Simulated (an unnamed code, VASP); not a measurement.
**Cross-check of In4As4I between VASP and the unnamed code**

Wanted: the spread between two codes on one cell, functional and k mesh. The structure shown is the end of the VASP relaxation below.

Calculated with the unnamed code; plane waves, with VASP 6.6.1 beside it; single point at LDA.

### Step 1. The starting structure

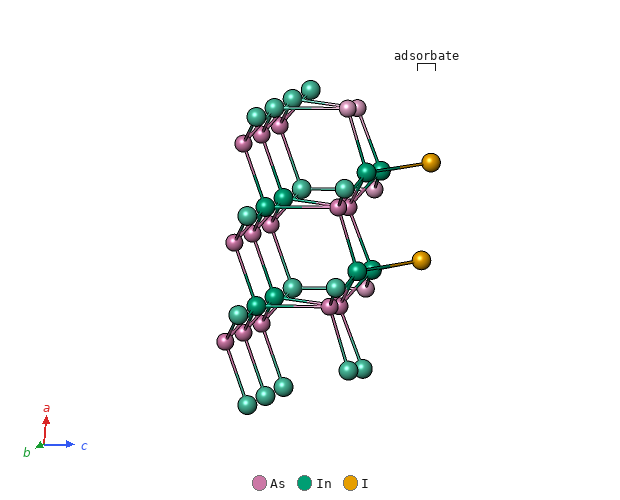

The cell as given, from the side, with the c axis across the page (arsenic pink, indium teal, iodine orange). Some periodic images of atoms are drawn too.

The cell holds 18 atoms: 8 As, 8 In and 2 I. Its edges and angles: a = 8.553 Å, b = 8.553 Å, c = 23.916 Å, α = 90.0°, β = 90.0°, γ = 120.0°. It derives from InAs. I2 (tilted) over a bridge site of the (1 1 1) slab of InAs, cut from the database cell (so at first; earlier steps may have moved the atoms). Vacuum lies along c.

### Step 2. VASP: relaxation, LDA

This run makes the geometry at which the two programs are then compared.

Lines of VASP's logs that name or quote its potential files are left out.

File INCAR:

```
SYSTEM = In4As4I
PREC = Normal
ENCUT = 300
EDIFF = 1E-05
NELM = 120
ISMEAR = 0
SIGMA = 0.05
LREAL = Auto
ALGO = Fast
GGA = CA
NBANDS = 57
LORBIT = 11
LWAVE = .FALSE.
LCHARG = .FALSE.
NCORE = 4
IBRION = 1
NSW = 60
ISIF = 2
EDIFFG = -0.03
POTIM = 0.3
MAXMIX = 40
IDIPOL = 3
LDIPOL = .TRUE.
DIPOL = 0.5 0.5 0.431
ISYM = 0
```

File POSCAR:

```
In4As4I
1.0
    8.5531636252      0.0000000000      0.0000000000
   -4.2765818126      7.4072569822      0.0000000000
    0.0000000000      0.0000000000     23.9164680351
As In I
8 8 2
Selective dynamics
Direct
    0.5000000000      0.0000000000      0.3119189700  F F F
    0.5000000000      0.5000000000      0.3119189700  F F F
    0.0000000000      0.0000000000      0.3119189700  F F F
    0.0000000000      0.5000000000      0.3119189700  F F F
    0.6681297091      0.8190591058      0.4679676710  T T T
    0.6230379309      0.3145798403      0.4562596849  T T T
    0.1663532036      0.8177660955      0.4684788035  T T T
    0.1229082432      0.3148820375      0.4561305610  T T T
    0.1666666700      0.8333333300      0.3484190700  F F F
    0.1666666700      0.3333333300      0.3484190700  F F F
    0.6666666700      0.8333333300      0.3484190700  F F F
    0.6666666700      0.3333333300      0.3484190700  F F F
    0.3309316676      0.6341358748      0.4986647633  T T T
    0.2933593958      0.1584566944      0.4954714467  T T T
    0.8287795247      0.6334442046      0.4991623186  T T T
    0.7935731440      0.1590537784      0.4952204919  T T T
    0.8613016157      0.3989211901      0.5908414711  T T T
    0.3691952543      0.4116904190      0.5903836151  T T T
```

File KPOINTS:

```
Automatic mesh
0
Gamma
2 2 1
0 0 0
```

Potentials, in the order of the species: As, In and I (LDA family, release 64).

Launch:

```
$ mpirun -np 4 vasp_std
```

Numbers of over 12 decimals in the logs are rounded to 6 here.

The log of the run:

```text
[banner, memory and clock lines left out]
running    4 mpi-ranks, on    1 nodes
 distrk:  each k-point on    4 cores,    1 groups
 distr:  one band on    4 cores,    1 groups

 POSCAR found type information on POSCAR AsInI
 POSCAR found :  3 types and      18 ions
 LDA part: xc-table for (Slater(with rela. corr.)+CA(PZ))
 , standard interpolation
 POSCAR, INCAR and KPOINTS ok, starting setup
 FFT: planning ... GRIDC
 FFT: planning ... GRID_SOFT
 FFT: planning ... GRID
 WAVECAR not read
 entering main loop
       N       E                     dE             d eps       ncg     rms          rms(c)
DAV:   1     0.412106471711E+03    0.41211E+03   -0.17013E+04   456   0.614E+02
DAV:   2    -0.720838689203E+01   -0.41931E+03   -0.40524E+03   655   0.144E+02
DAV:   3    -0.708043174154E+02   -0.63596E+02   -0.62780E+02   568   0.589E+01
DAV:   4    -0.735993299817E+02   -0.27950E+01   -0.27857E+01   592   0.152E+01
DAV:   5    -0.736991568457E+02   -0.99827E-01   -0.99772E-01   592   0.259E+00    0.138E+01
RMM:   6    -0.715286837564E+02    0.21705E+01   -0.29431E+00   456   0.321E+00    0.785E+00
RMM:   7    -0.713049389404E+02    0.22374E+00   -0.21372E+00   456   0.292E+00    0.320E+00
RMM:   8    -0.709086486776E+02    0.39629E+00   -0.64121E-01   456   0.174E+00    0.112E+00
RMM:   9    -0.708784515214E+02    0.30197E-01   -0.10752E-01   456   0.910E-01    0.650E-01
RMM:  10    -0.708685951456E+02    0.98564E-02   -0.25255E-02   483   0.450E-01    0.428E-01
RMM:  11    -0.708707553788E+02   -0.21602E-02   -0.94094E-03   467   0.250E-01    0.354E-01
RMM:  12    -0.708691595320E+02    0.15958E-02   -0.27768E-03   470   0.147E-01    0.185E-01
RMM:  13    -0.708702436251E+02   -0.10841E-02   -0.17574E-03   457   0.104E-01    0.128E-01
RMM:  14    -0.708703067688E+02   -0.63144E-04   -0.63308E-04   467   0.618E-02    0.520E-02
RMM:  15    -0.708708346622E+02   -0.52789E-03   -0.25357E-04   444   0.381E-02    0.246E-02
RMM:  16    -0.708712238791E+02   -0.38922E-03   -0.10170E-04   424   0.233E-02    0.160E-02
RMM:  17    -0.708718964084E+02   -0.67253E-03   -0.19382E-04   437   0.244E-02    0.179E-02
RMM:  18    -0.708720075436E+02   -0.11114E-03   -0.22065E-05   339   0.100E-02    0.884E-03
RMM:  19    -0.708721701615E+02   -0.16262E-03   -0.21287E-05   330   0.881E-03    0.409E-03
RMM:  20    -0.708722309838E+02   -0.60822E-04   -0.83006E-06   296   0.524E-03    0.364E-03
RMM:  21    -0.708722792632E+02   -0.48279E-04   -0.35852E-06   243   0.357E-03    0.226E-03
RMM:  22    -0.708723023467E+02   -0.23084E-04   -0.13424E-06   194   0.284E-03    0.121E-03
RMM:  23    -0.708723128273E+02   -0.10481E-04   -0.98928E-07   189   0.259E-03    0.576E-04
RMM:  24    -0.708723184658E+02   -0.56385E-05   -0.39130E-07   163   0.222E-03
   1 F= -.70872318E+02 E0= -.70862637E+02  d E =-.708723E+02
[...]
2 F= -.70873083E+02 E0= -.70863418E+02  d E =-.764262E-03
[...]
3 F= -.70873771E+02 E0= -.70864139E+02  d E =-.688303E-03
[...]
4 F= -.70873967E+02 E0= -.70864344E+02  d E =-.195702E-03
[...]
5 F= -.70874225E+02 E0= -.70864614E+02  d E =-.257802E-03
 BRION: g(F)=  0.134E-03 g(S)=  0.000E+00 retain N=  1 mean eig= 7.11
 eig:   7.113
 bond charge predicted
       N       E                     dE             d eps       ncg     rms          rms(c)
DAV:   1    -0.708745759739E+02   -0.35677E-03   -0.32572E-02   462   0.466E-01    0.633E-02
RMM:   2    -0.708747075574E+02   -0.13158E-03   -0.15902E-03   456   0.112E-01    0.723E-03
RMM:   3    -0.708747289571E+02   -0.21400E-04   -0.18597E-04   435   0.463E-02    0.362E-03
RMM:   4    -0.708747337781E+02   -0.48210E-05   -0.42090E-05   373   0.225E-02
   6 F= -.70874734E+02 E0= -.70865156E+02  d E =-.509244E-03
 BRION: g(F)=  0.892E-04 g(S)=  0.000E+00 retain N=  1 mean eig= 7.94
 eig:   7.937
 reached required accuracy - stopping structural energy minimisation
```

Parts of OUTCAR (step 2):

```text
ion  position               nearest neighbor table
   1  0.500  0.000  0.312-   9 2.62  12 2.62  11 2.62
   2  0.500  0.500  0.312-  10 2.62  11 2.62  12 2.62
   3  0.000  0.000  0.312-  11 2.62  10 2.62   9 2.62
   4  0.000  0.500  0.312-  12 2.62   9 2.62  10 2.62
   5  0.668  0.819  0.468-  13 2.61  16 2.63  15 2.67  11 2.86
   6  0.623  0.315  0.456-  16 2.59  12 2.60  15 2.61  14 2.62
   7  0.166  0.818  0.468-  15 2.61  14 2.63  13 2.68   9 2.87
   8  0.123  0.315  0.456-  10 2.60  14 2.60  13 2.61  16 2.61
   9  0.167  0.833  0.348-   1 2.62   4 2.62   3 2.62   7 2.87
  10  0.167  0.333  0.348-   8 2.60   2 2.62   3 2.62   4 2.62
  11  0.667  0.833  0.348-   3 2.62   2 2.62   1 2.62   5 2.86
  12  0.667  0.333  0.348-   6 2.60   4 2.62   1 2.62   2 2.62
  13  0.331  0.634  0.499-   5 2.61   8 2.61   7 2.68  18 3.03  14 3.92
  14  0.293  0.158  0.495-   8 2.60   6 2.62   7 2.63  18 2.98  13 3.92
  15  0.829  0.633  0.499-   6 2.61   7 2.61   5 2.67  17 3.08  16 3.92
  16  0.794  0.159  0.495-   6 2.59   8 2.61   5 2.63  17 2.93  15 3.92
  17  0.861  0.399  0.591-  16 2.93  15 3.08
  18  0.369  0.412  0.590-  14 2.98  13 3.03

 Found      4 irreducible k-points:

   k-points           NKPTS =      4   k-points in BZ     NKDIM =      4   number of bands    NBANDS=     57

   dimension x,y,z NGX =    36 NGY =   36 NGZ =  108
   dimension x,y,z NGXF=    72 NGYF=   72 NGZF=  216

   ENCUT  =  300.0 eV  22.05 Ry    4.70 a.u.  12.08 12.08 33.78*2*pi/ulx,y,z

   NELECT =      78.0000    total number of electrons

 k-points in reciprocal lattice and weights: Automatic mesh
   0.00000000  0.00000000  0.00000000       0.250
   0.50000000  0.00000000  0.00000000       0.250
   0.00000000  0.50000000  0.00000000       0.250
   0.50000000  0.50000000  0.00000000       0.250

 dipolmoment           0.000000      0.000000     -0.185818 electrons x Angstroem

 average (electrostatic) potential at core
       1 -59.5668       2 -59.5919       3 -59.5678       4 -59.5950       5 -59.9920
       6 -59.9620       7 -60.0025       8 -59.9578       9 -44.7749      10 -44.7366
      11 -44.7696      12 -44.7375      13 -45.3308      14 -45.3456      15 -45.3428
      16 -45.3324      17 -98.8024      18 -98.8112

 E-fermi :  -2.6113

 k-point     1 :       0.0000    0.0000    0.0000
  band No.  band energies     occupation
    ...
     34      -3.2360      2.00000
     35      -3.1062      2.00000
     36      -2.9889      2.00000
     37      -2.9319      2.00000
     38      -2.8691      2.00000
     39      -2.4140      0.00000
     40      -2.3728      0.00000
     41      -1.7701      0.00000
     42      -1.4178      0.00000
     43      -1.3038      0.00000
    ...

 k-point     2 :       0.5000    0.0000    0.0000
  band No.  band energies     occupation
    ...
     36      -3.0422      2.00000
     37      -2.8461      2.00000
     38      -2.8358      2.00000
     39      -2.7155      1.99678
     40      -2.7123      1.99573
     41      -1.1388      0.00000
     42      -1.1284      0.00000
     43      -0.7480      0.00000
     44      -0.7382      0.00000
     45       0.0810      0.00000
    ...

 k-point     3 :       0.0000    0.5000    0.0000
  band No.  band energies     occupation
    ...
     35      -3.0693      2.00000
     36      -3.0483      2.00000
     37      -3.0121      2.00000
     38      -2.7510      1.99992
     39      -2.6490      1.71368
     40      -2.5417      0.04893
     41      -1.1360      0.00000
     42      -1.0768      0.00000
     43      -0.8240      0.00000
     44      -0.6516      0.00000
    ...

  Total       -3.2955437     -5.9092308      0.5466364      1.2316570      0.5038501     -0.1330140
  in kB       -3.4846280     -6.2482774      0.5780001      1.3023242      0.5327589     -0.1406458
  external PRESSURE =      -3.0516351 kB  Pullay stress =       0.0000000 kB

  energy-cutoff  :      300.00
  volume of cell :     1515.24
      direct lattice vectors                 reciprocal lattice vectors
     8.553163625  0.000000000  0.000000000     0.116915804  0.067501371  0.000000000
    -4.276581813  7.407256982  0.000000000     0.000000000  0.135002742  0.000000000
     0.000000000  0.000000000 23.916468035     0.000000000  0.000000000  0.041812194

 POSITION                                       TOTAL-FORCE (eV/Angst)
 -----------------------------------------------------------------------------------
      4.27658      0.00000      7.46000         0.101772     -0.098216     -0.170710
      2.13829      3.70363      7.46000        -0.116375      0.088281     -0.158146
      0.00000      0.00000      7.46000         0.110430     -0.099024     -0.173014
     -2.13829      3.70363      7.46000        -0.115719      0.088976     -0.150507
      2.21025      6.07016     11.19327        -0.005313      0.010387      0.001674
      3.97870      2.33465     10.90594         0.003844      0.007016     -0.002670
     -2.07299      6.06391     11.21011        -0.010740      0.024346     -0.000616
     -0.29556      2.33821     10.90723        -0.004177      0.016704     -0.001396
     -2.13829      6.17271      8.33295        -0.037418     -0.032002      0.531807
      0.00000      2.46909      8.33295         0.066702     -0.025662     -0.184535
      2.13829      6.17271      8.33295        -0.033361     -0.031356      0.522129
      4.27658      2.46909      8.33295         0.062618     -0.023928     -0.192203
      0.11013      4.70568     11.92286        -0.009427      0.016514     -0.003114
      1.83417      1.18107     11.84992        -0.007602      0.020122      0.001083
      4.37844      4.69575     11.93315        -0.000452      0.016240     -0.010021
      6.11223      1.17953     11.84505        -0.001802      0.010022     -0.005473
      5.65748      2.96438     14.12718        -0.003754      0.020591     -0.002797
      1.39587      3.04281     14.11635         0.000775     -0.009012     -0.001490
 -----------------------------------------------------------------------------------
    total drift:                                0.002536     -0.022402      0.095165

  FREE ENERGIE OF THE ION-ELECTRON SYSTEM (eV)
  ---------------------------------------------------
  free  energy   TOTEN  =       -70.8747337781 eV

  energy  without entropy=      -70.8555775529  energy(sigma->0) =      -70.86515567

 reached required accuracy - stopping structural energy minimisation

 vacuum level on the upper side and lower side of the slab         2.711         3.241

 total charge
# of ion       s       p       d       tot
------------------------------------------
    1        1.266   1.464   0.015   2.744
    2        1.266   1.463   0.015   2.743
    3        1.266   1.464   0.015   2.744
    4        1.266   1.462   0.015   2.743
    5        1.258   1.496   0.017   2.770
    6        1.246   1.557   0.022   2.824
    7        1.258   1.493   0.017   2.768
    8        1.246   1.556   0.021   2.824
    9        1.237   1.300   0.169   2.706
   10        1.233   1.431   0.193   2.857
   11        1.236   1.306   0.171   2.713
   12        1.233   1.431   0.193   2.858
   13        1.247   1.212   0.174   2.634
   14        1.242   1.259   0.184   2.686
   15        1.250   1.199   0.172   2.621
   16        1.240   1.273   0.188   2.701
   17        1.521   2.755   0.011   4.287
   18        1.521   2.754   0.011   4.286
--------------------------------------------------
tot         23.031  27.876   1.602  52.509

[... 1 further part left out ...]
```

CONTCAR:

```
In4As4I
   1.00000000000000
     8.5531636251999998    0.0000000000000000    0.0000000000000000
    -4.2765818125999999    7.4072569821999998    0.0000000000000000
     0.0000000000000000    0.0000000000000000   23.9164680350999994
  As              In              I
     8     8     2
Selective dynamics
Direct
     0.5000000000000000    0.0000000000000000    0.3119189700000007   F   F   F
     0.5000000000000000    0.5000000000000000    0.3119189700000007   F   F   F
     0.0000000000000000    0.0000000000000000    0.3119189700000007   F   F   F
     0.0000000000000000    0.5000000000000000    0.3119189700000007   F   F   F
     0.6681572054662668    0.8194885636596067    0.4680149787249681   T   T   T
     0.6227647815442641    0.3151837088902566    0.4560012566895761   T   T   T
     0.1669577833685985    0.8186450626592174    0.4687192669492257   T   T   T
     0.1232768344260507    0.3156643616018178    0.4560550357694784   T   T   T
     0.1666666699999979    0.8333333300000021    0.3484190699999985   F   F   F
     0.1666666699999979    0.3333333300000021    0.3484190699999985   F   F   F
     0.6666666699999979    0.8333333300000021    0.3484190699999985   F   F   F
     0.6666666699999979    0.3333333300000021    0.3484190699999985   F   F   F
     0.3305161385989256    0.6352795689233712    0.4985208951635236   T   T   T
     0.2941675578063940    0.1594476742784125    0.4954711181241458   T   T   T
     0.8288781033863729    0.6339388405581522    0.4989511437984460   T   T   T
     0.7942362341512768    0.1592392577393211    0.4952674359314349   T   T   T
     0.8615487143175244    0.4001989576756180    0.5906884087140902   T   T   T
     0.3685936711706037    0.4107879342827798    0.5902353903996995   T   T   T
```

(Part 1 of 2 ends here.)

[Lines on the potential files, build, host, timing and source positions are cut from VASP's logs without a mark.]

[Logs are printed without paths, hosts, clocks, repeated set-up lines and the standing remarks that a program may print on its own settings, such as how far it seeks lower states.]

[Hosts, paths, dates, database ids (printed as entryN), source tags and the programs' standing remarks are cut or masked in the printed files.]
